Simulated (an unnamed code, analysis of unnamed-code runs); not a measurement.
# monolayer SrSn2As2 with Mg_Sn, part 2 of 3

Question: what does Mg_Sn cost in monolayer SrSn2As2, which spin state does it take, and where do its states lie against the vacuum level? Model: a cell of 45 host atoms with 1 Sn taken out and 1 Mg put in, with vacuum above and below.

unnamed code; plane-wave PAW DFT, PBE; supercells relaxed in a periodic cell with vacuum, the primitive cell and the final single points with the Coulomb interaction cut along the normal.

So far. Step 4 (Band edges against the vacuum level): The band edges were searched for over the zone, on the density of this mesh. The valence top lies 4.29 eV and the conduction bottom 3.41 eV below the vacuum level: a gap of 0.88 eV.

## (5) Relaxing the neutral defect

Level of this step: plane-wave PAW DFT, PBE, fully periodic cell with vacuum; relaxation of a defect in a monolayer at fixed charge, a uniform background where charged (unnamed code).

Atoms start from random displacements, so no symmetry is imposed. The relaxation runs in a plain periodic cell, 21 Å high against 41 Å with the cut-off, with 14 Å between the perfect sheet and its image; that is cheaper, but a defect with a dipole feels the field of its images there.

q0.relax/input.yaml

```yaml
crystal:
  lattice:
    - [12.54663587, 0.0, 0.0]
    - [-6.27331794, 10.8657054, 0.0]
    - [0.0, 0.0, 21.0]
  atoms:
    - { symbol: Sr, position: [0.22222222, 0.11111111, 0.5] }
    - { symbol: Sn, position: [0.0, 0.0, 0.33550734] }
    - { symbol: Sn, position: [0.11111111, 0.22222222, 0.66449266] }
    - { symbol: As, position: [0.33333333, 0.0, 0.59593144] }
    - { symbol: As, position: [0.11111111, 0.22222222, 0.40406856] }
    - { symbol: Sr, position: [0.22222222, 0.44444444, 0.5] }
    - { symbol: Sn, position: [0.0, 0.33333333, 0.33550734] }
    - { symbol: Sn, position: [0.11111111, 0.55555556, 0.66449266] }
    - { symbol: As, position: [0.33333333, 0.33333333, 0.59593144] }
    - { symbol: As, position: [0.11111111, 0.55555556, 0.40406856] }
    - { symbol: Sr, position: [0.22222222, 0.77777778, 0.5] }
    - { symbol: Sn, position: [0.0, 0.66666667, 0.33550734] }
    - { symbol: Sn, position: [0.11111111, 0.88888889, 0.66449266] }
    - { symbol: As, position: [0.33333333, 0.66666667, 0.59593144] }
    - { symbol: As, position: [0.11111111, 0.88888889, 0.40406856] }
    - { symbol: Sr, position: [0.55555556, 0.11111111, 0.5] }
    - { symbol: Sn, position: [0.33333333, 0.0, 0.33550734] }
    - { symbol: Sn, position: [0.44444444, 0.22222222, 0.66449266] }
    - { symbol: As, position: [0.66666667, 0.0, 0.59593144] }
    - { symbol: As, position: [0.44444444, 0.22222222, 0.40406856] }
    - { symbol: Sr, position: [0.55555556, 0.44444444, 0.5] }
    - { symbol: Sn, position: [0.33333333, 0.33333333, 0.33550734] }
    - { symbol: Mg, position: [0.44444444, 0.55555556, 0.66449266] }
    - { symbol: As, position: [0.66666667, 0.33333333, 0.59593144] }
    - { symbol: As, position: [0.44444444, 0.55555556, 0.40406856] }
    - { symbol: Sr, position: [0.55555556, 0.77777778, 0.5] }
    - { symbol: Sn, position: [0.33333333, 0.66666667, 0.33550734] }
    - { symbol: Sn, position: [0.44444444, 0.88888889, 0.66449266] }
    - { symbol: As, position: [0.66666667, 0.66666667, 0.59593144] }
    - { symbol: As, position: [0.44444444, 0.88888889, 0.40406856] }
    - { symbol: Sr, position: [0.88888889, 0.11111111, 0.5] }
    - { symbol: Sn, position: [0.66666667, 0.0, 0.33550734] }
    - { symbol: Sn, position: [0.77777778, 0.22222222, 0.66449266] }
    - { symbol: As, position: [1.0, 0.0, 0.59593144] }
    - { symbol: As, position: [0.77777778, 0.22222222, 0.40406856] }
    - { symbol: Sr, position: [0.88888889, 0.44444444, 0.5] }
    - { symbol: Sn, position: [0.66666667, 0.33333333, 0.33550734] }
    - { symbol: Sn, position: [0.77777778, 0.55555556, 0.66449266] }
    - { symbol: As, position: [1.0, 0.33333333, 0.59593144] }
    - { symbol: As, position: [0.77777778, 0.55555556, 0.40406856] }
    - { symbol: Sr, position: [0.88888889, 0.77777778, 0.5] }
    - { symbol: Sn, position: [0.66666667, 0.66666667, 0.33550734] }
    - { symbol: Sn, position: [0.77777778, 0.88888889, 0.66449266] }
    - { symbol: As, position: [1.0, 0.66666667, 0.59593144] }
    - { symbol: As, position: [0.77777778, 0.88888889, 0.40406856] }
basis:
  ecutwfc: 420
  xc_grid: 2
hamiltonian:
  xc: pbe
kpoints:
  mp_grid: { grid: [2, 2, 1] }
scf:
  occupations: { method: fixed }
  max_iter: 60
output:
  forces: true
relax:
  f_tol: 0.03
  max_steps: 80
  random_displacement: { amplitude: 0.05, seed: 5970 }
```

The run is started by

```bash
> dft run input.yaml --threads 4 --pin off --max-ram 10362MiB --backend cpu --events-out ev --progress --plain --runs-dir out
```

Numbers of over 12 decimals in the logs are rounded to 6 here.

The log of the run:

```text
[...]
Crystal: 45 atoms, lattice volume = 2862.889 Å³
Basis set: ecut = 420 eV, 55943 PW (Γ), exchange–correlation on 180×180×288 points (8 copies of the dense FFT grid, shifted against one another)
Bands: 365, of which v1, the nominal top of the filled ones, is band 304 counted from 1 (303 counted from 0)
Symmetry: 1 space group operations
k-points: 4
[...]
SCF iter   1: F=—  HF=-223665.611597 eV  |F-HF|=—  |Δ(HF+E_count)|=         —  Δρ=1.47e-3  dr2=3.43e-1  ethr=1.77e-3  ⟨swp⟩=6.0  Hψ=4696  notcnv=0  defer=233
[...]
SCF iter   7: F=-223665.576868 eV  HF=-223665.576866 eV  |F-HF|=2.24e-6  |Δ(HF+E_count)|=   3.44e-5  Δρ=1.39e-5  dr2=1.40e-5  ethr=3.70e-9  ⟨swp⟩=5.0  Hψ=5232  notcnv=0
SCF 1 converged in 7 iterations: F = -223665.576868 eV  dr2 = 1.40e-5
[...]
relax step   1: F+E_penalty+E_count = -223665.57686827 eV  Δ(F+E_penalty+E_count) = +0.000e0 eV  max|allowed force component| = 1.756e0 eV/Å  Δτ_max = 0.0000 Å  (7 SCF iters, dr2 threshold 2.25e-5 eV, accepted)
[...]
relax step   2: F+E_penalty+E_count = -223666.17641162 eV  Δ(F+E_penalty+E_count) = -5.995e-1 eV  max|allowed force component| = 1.080e0 eV/Å  Δτ_max = 0.1910 Å  (6 SCF iters, dr2 threshold 1.00e-4 eV, accepted)
relax step   3: F+E_penalty+E_count = -223666.37246948 eV  Δ(F+E_penalty+E_count) = -1.961e-1 eV  max|allowed force component| = 6.389e-1 eV/Å  Δτ_max = 0.2000 Å  (6 SCF iters, dr2 threshold 7.30e-5 eV, accepted)
relax step   4: F+E_penalty+E_count = -223666.44810685 eV  Δ(F+E_penalty+E_count) = -7.564e-2 eV  max|allowed force component| = 1.018e-1 eV/Å  Δτ_max = 0.1922 Å  (6 SCF iters, dr2 threshold 1.00e-4 eV, accepted)
relax step   5: F+E_penalty+E_count = -223666.45661039 eV  Δ(F+E_penalty+E_count) = -8.504e-3 eV  max|allowed force component| = 3.265e-2 eV/Å  Δτ_max = 0.0486 Å  (8 SCF iters, accepted)
[...]
relax step   6: F+E_penalty+E_count = -223666.45722492 eV  Δ(F+E_penalty+E_count) = -6.145e-4 eV  max|allowed force component| = 7.007e-3 eV/Å  Δτ_max = 0.0234 Å  (8 SCF iters, accepted)
SCF converged after 8 iterations
Free energy (F): -223666.457225 eV
[...]
Internal energy: -223666.457225 eV  (E = F + TS)
E sigma→0 (E₀):  -223666.457225 eV
Fermi energy:    1.580049 eV
[...]
--- Forces (eV/Å), atoms counted from 1 ---
  atom   1  Sr     0.00008248     0.00175853    -0.00220137
  atom   2  Sn     0.00085666    -0.00052443     0.00058466
  atom   3  Sn    -0.00236620    -0.00080587     0.00115768
  [... 4 atoms left out ...]
  atom   8  Sn    -0.00109519    -0.00173106     0.00104992
  atom   9  As     0.00019121     0.00135738     0.00108695
  [... 4 atoms left out ...]
  atom  14  As     0.00080345    -0.00044440     0.00081932
  [... 3 atoms left out ...]
  atom  18  Sn     0.00207855    -0.00074229     0.00130291
  [... 4 atoms left out ...]
  atom  23  Mg     0.00048604     0.00023489     0.00700781
  [... 4 atoms left out ...]
  atom  28  Sn     0.00042489     0.00190811     0.00084467
  atom  29  As    -0.00115554    -0.00084100     0.00121134
  [... 8 atoms left out ...]
  atom  38  Sn     0.00110053    -0.00142613     0.00139484
  [... 4 atoms left out ...]
  atom  43  Sn    -0.00023623     0.00188972     0.00109950
  [... 2 atoms left out ...]
  max |Σ_I F_I| component: 1.55e-5 eV/Å
--- Relaxed structure (6 steps of the walk, 6 accepted, 0 SCFs on fresh bases) ---
  F+E_penalty+E_count = -223666.45722492 eV   max|allowed force component| = 7.007e-3 eV/Å
  atoms:
    - { symbol: Sr, position: [0.222359, 0.110902, 0.501192] }
    - { symbol: Sn, position: [0.000532, 0.000144, 0.336045] }
    - { symbol: Sn, position: [0.110029, 0.221409, 0.664824] }
    [... 4 atoms left out ...]
    - { symbol: Sn, position: [0.109998, 0.555473, 0.664825] }
    - { symbol: As, position: [0.331312, 0.328812, 0.597467] }
    [... 4 atoms left out ...]
    - { symbol: As, position: [0.331312, 0.669358, 0.597485] }
    [... 3 atoms left out ...]
    - { symbol: Sn, position: [0.445208, 0.221413, 0.664820] }
    [... 4 atoms left out ...]
    - { symbol: Mg, position: [0.444816, 0.555834, 0.633815] }
    [... 4 atoms left out ...]
    - { symbol: Sn, position: [0.445210, 0.890664, 0.664831] }
    - { symbol: As, position: [0.671855, 0.669357, 0.597478] }
    [... 8 atoms left out ...]
    - { symbol: Sn, position: [0.779282, 0.555468, 0.664818] }
    [... 4 atoms left out ...]
    - { symbol: Sn, position: [0.779265, 0.890659, 0.664827] }
    [... 2 atoms left out ...]
```

It took 7.5 min on 4 threads of Arm Neoverse V2, shared host; peak memory 6.5 GiB; 29 min of CPU time.

In the next tables energies count from the displaced start, and moves from the positions in the input.

The steps of the relaxation:

```csv
step,energy less that of the first step (eV),largest force component (eV/Å)
1,0.0000,1.7560
2,-0.5995,1.0804
3,-0.7956,0.6389
4,-0.8712,0.1018
5,-0.8797,0.0327
6,-0.8804,0.0070
```

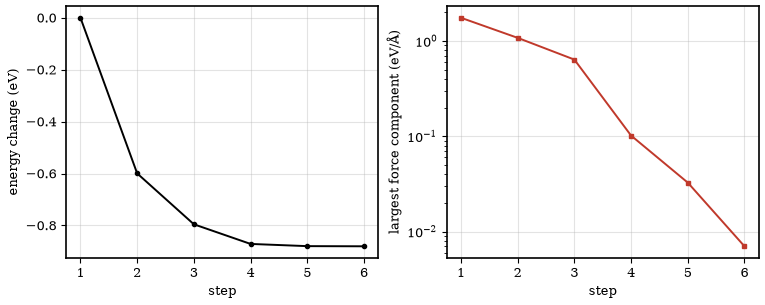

Energy and largest force along the relaxation.

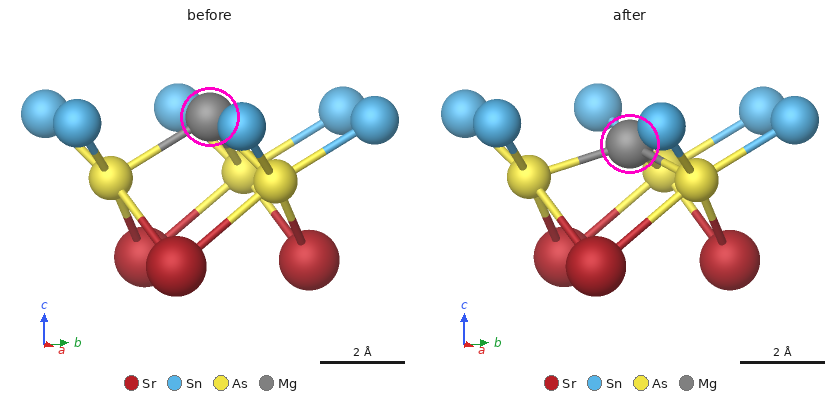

Before and after: the atoms that start within 5 Å of the centre. Mg23, which moves most, is ringed if it is among them.

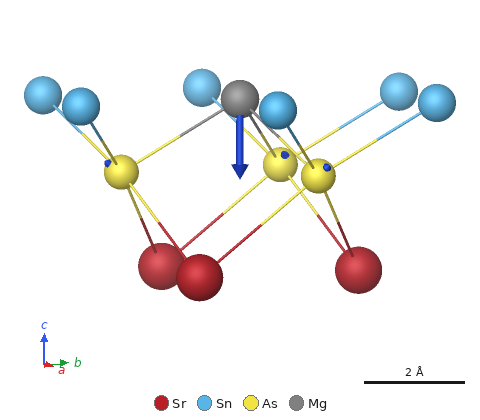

Displacements in the relaxation from the typed sites near the centre, exaggerated, the mean shift taken out; the longest in the cell stands for 0.64 Å.

The atoms that moved most (Å, from the sites as typed, ahead of the random displacement, the mean shift of all atoms taken out):

```csv
atom,dx,dy,dz,length
Mg23,0.000,0.000,-0.642,0.642
As14,-0.045,0.026,0.035,0.063
As29,0.045,0.026,0.035,0.063
As9,0.000,-0.052,0.034,0.063
As25,0.000,0.000,0.033,0.033
Sr1,0.000,-0.005,0.027,0.028
Sr41,0.005,0.003,0.027,0.028
Sr11,-0.005,0.003,0.027,0.028
```

The atoms nearest to the centre after the run:

```csv
atom,distance (Å)
Mg23,0.644
As9,2.837
As14,2.839
As29,2.844
Sn3,4.194
Sn8,4.196
Sn18,4.197
Sn28,4.200
Sn38,4.202
Sn43,4.203
Sr6,4.232
Sr21,4.235
Sr26,4.236
```

With the common shift of the atoms taken out, the largest displacement is 0.64 Å, and the sheet with its defect is 0.00 Å thicker than the perfect one.

## (6) Energies and states on the vacuum scale

Single points with the cut-off give energies without the images along the normal, and levels against the vacuum; the images in the plane remain.

The cell differs from the one that the last finished run ended in (c 21.000 → 41.000 Å).

q0.point.pbe/input.yaml

```yaml
crystal:
  lattice:
    - [12.54663587, 0.0, 0.0]
    - [-6.27331794, 10.8657054, 0.0]
    - [0.0, 0.0, 41.0]
  atoms:
    - { symbol: Sr, position: [0.2223589, 0.11090202, 0.50061048] }
    - { symbol: Sn, position: [0.00053242, 0.00014428, 0.41602291] }
    - { symbol: Sn, position: [0.11002893, 0.22140866, 0.58442183] }
[... 4 atom lines left out ...]
    - { symbol: Sn, position: [0.10999788, 0.55547325, 0.58442238] }
    - { symbol: As, position: [0.33131236, 0.32881152, 0.54992201] }
[... 4 atom lines left out ...]
    - { symbol: As, position: [0.33131186, 0.66935787, 0.54993136] }
[... 8 atom lines left out ...]
    - { symbol: Mg, position: [0.44481621, 0.55583366, 0.56853924] }
[... 5 atom lines left out ...]
    - { symbol: As, position: [0.67185498, 0.66935743, 0.54992801] }
[... 15 atom lines left out ...]
    - { symbol: As, position: [0.77840388, 0.88913305, 0.45119132] }
  periodic: [true, true, false]
basis:
  ecutwfc: 420
  xc_grid: 2
hamiltonian:
  xc: pbe
kpoints:
  mp_grid: { grid: [2, 2, 1] }
scf:
  occupations: { method: fixed }
  max_iter: 60
output:
  forces: true
  eigenvalues: true
  eigenstates: { localisation: true }
  populations: true
  band_densities: [{ bands: [v1, v1] }, { bands: [c1, c1] }]
  write_density: true
  write_potential: true
  volumetric_format: npy
checkpoint:
  write: "../q0.point.pbe.run"
  compress: false
  write_wavefunctions: false
  write_every: 100000
```

The log of the run:

```text
[...]
Warning: the atoms were moved onto the symmetric positions of the space group found under crystal.symmetry.tolerance 1.0e-5 (fractional; [...]
projector tables: rebuilt, as memory chose (as under --projector-tables rebuilt)
[...]
Crystal: 45 atoms, lattice volume = 5589.450 Å³
Basis set: ecut = 420 eV, 109193 PW (Γ), exchange–correlation on 180×180×576 points (8 copies of the dense FFT grid, shifted against one another)
Bands: 365, of which v1, the nominal top of the filled ones, is band 304 counted from 1 (303 counted from 0)
Symmetry: 2 space group operations
[...]
k-points: 3 of 4
[...]
SCF iter   1: F=—  HF=-223666.526907 eV  |F-HF|=—  |Δ(HF+E_count)|=         —  Δρ=1.03e-3  dr2=3.61e-1  ethr=1.77e-3  ⟨swp⟩=10.3  Hψ=3964  notcnv=0  defer=174
[...]
SCF iter  11: F=-223666.456745 eV  HF=-223666.456745 eV  |F-HF|=3.00e-8  |Δ(HF+E_count)|=   1.85e-7  Δρ=5.18e-7  dr2=3.24e-8  ethr=1.64e-11  ⟨swp⟩=39.0  Hψ=16593  notcnv=0
SCF 1 converged in 11 iterations: F = -223666.456745 eV  dr2 = 3.24e-8
[...]
SCF converged after 11 iterations
the last check of whether an eigenvalue changes by more than its tolerance under the output density was not made (no_room)
Free energy (F): -223666.456745 eV
[...]
Internal energy: -223666.456745 eV  (E = F + TS)
E sigma→0 (E₀):  -223666.456745 eV
Fermi energy:    -4.244448 eV
[...]
--- Forces (eV/Å), atoms counted from 1 ---
  atom   1  Sr    -0.00000000     0.00176649    -0.00516440
  atom   2  Sn     0.00077892    -0.00047765    -0.00012171
  atom   3  Sn    -0.00223268    -0.00085725     0.00045819
  [... 4 atoms left out ...]
  atom   8  Sn    -0.00117610    -0.00154606     0.00045210
  atom   9  As    -0.00000000     0.00106601     0.00327838
  [... 4 atoms left out ...]
  atom  14  As     0.00072898    -0.00049672     0.00320545
  [... 3 atoms left out ...]
  atom  18  Sn     0.00223268    -0.00085725     0.00045819
  [... 4 atoms left out ...]
  atom  23  Mg    -0.00000000     0.00023531     0.00589712
  [... 4 atoms left out ...]
  atom  28  Sn     0.00026322     0.00194993     0.00020096
  atom  29  As    -0.00072898    -0.00049672     0.00320545
  [... 8 atoms left out ...]
  atom  38  Sn     0.00117610    -0.00154606     0.00045210
  [... 4 atoms left out ...]
  atom  43  Sn    -0.00026322     0.00194993     0.00020096
  [... 2 atoms left out ...]
  max |Σ_I F_I| component: 3.34e-6 eV/Å
--- Band table (eV) ---
[...]
[... further k-points left out ...]
  ° read free of the cell's end (the report's vacuum.weakly_bound_levels)
--- Löwdin populations: 45 sites ---
  site symbol       q [e]
     0     Sr      8.4306
     1     Sn     13.7873
     2     Sn     13.7989
  [... 4 atoms left out ...]
     7     Sn     13.7989
     8     As     16.1139
  [... 4 atoms left out ...]
    13     As     16.1139
  [... 3 atoms left out ...]
    17     Sn     13.7989
  [... 4 atoms left out ...]
    22     Mg      8.6534
  [... 4 atoms left out ...]
    27     Sn     13.7988
    28     As     16.1139
  [... 8 atoms left out ...]
    37     Sn     13.7989
  [... 4 atoms left out ...]
    42     Sn     13.7988
  [... 2 atoms left out ...]
  spilling = 0.005837 (of n_electrons = 608.000000)
--- Band densities, each state counted as filled ---
  window                                       electrons  max residual (eV)  cut levels
  bands: [v1, v1]                               2.000000             3.0e-9           0
  bands: [c1, c1]                               2.000000             2.7e-4           0
```

The job ended after 4.8 min (4 threads; peak memory 8.5 GiB; 19 min of CPU time).

With the cut-off the largest force on the relaxed structure is 0.009 eV/Å, so the structure stays at rest.

(Part 2 of 3 ends here.)

[Logs are printed without paths, hosts, clocks, repeated set-up lines and the standing remarks that a program may print on its own settings, such as how far it seeks lower states.]

[Hosts, paths, dates, database ids (printed as entryN), source tags and the programs' standing remarks are cut or masked in the printed files.]

[Maps of the electrostatic potential energy from the unnamed code leave out the sawtooth potential of an applied field or a dipole correction, so their vacuum need not be flat.]
